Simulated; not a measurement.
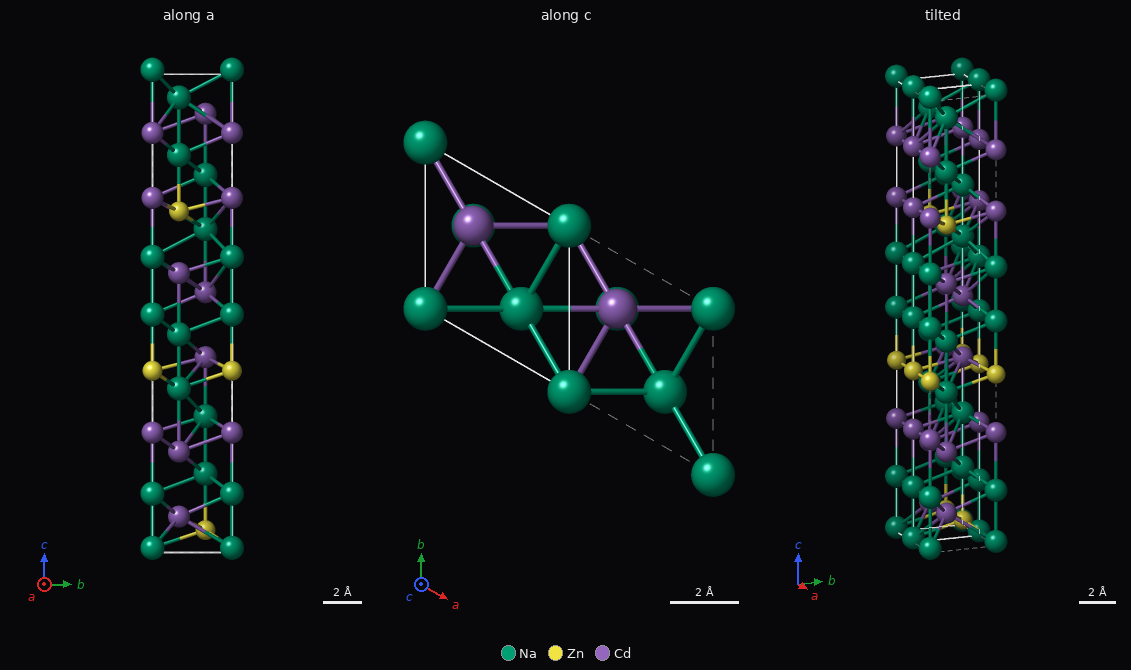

The figure gives a ball-and-stick picture of the atoms, viewed along the a axis, along the c axis and slightly off an axis. The drawing covers 2×1×1 cells, and the solid lines enclose one conventional unit cell. Cell: a = 4.922 Å, b = 4.922 Å, c = 25.637 Å, α = 90.00°, β = 90.00°, γ = 120.00°.

Summary of the structure:

The structure is one of Na4ZnCd3. Symmetry: R3m (No. 160), rhombohedral (trigonal R) lattice. The cell comprises 3 formula units: 12 Na, 3 Zn, 9 Cd. Counting contacts within bonding distance, the coordination numbers are Na 8 to 11 (mean 9.5), Zn 7 and Cd 7 to 10 (mean 9.0).

Starting structure: a structure listed in the Materials Project, with elements exchanged, so it need not be a known form of the compound. The cell was then strained or its atoms displaced on purpose. It was set up as input for a calculation with the program.

The PBE single point behind this (8 atoms in its input) was stopped at its time limit after 54 s of wall time on one thread of AMD EPYC 9R14 (Zen 4), with a peak memory of 0.94 GiB. The host was shared, so the time is rough. The program was a development build.
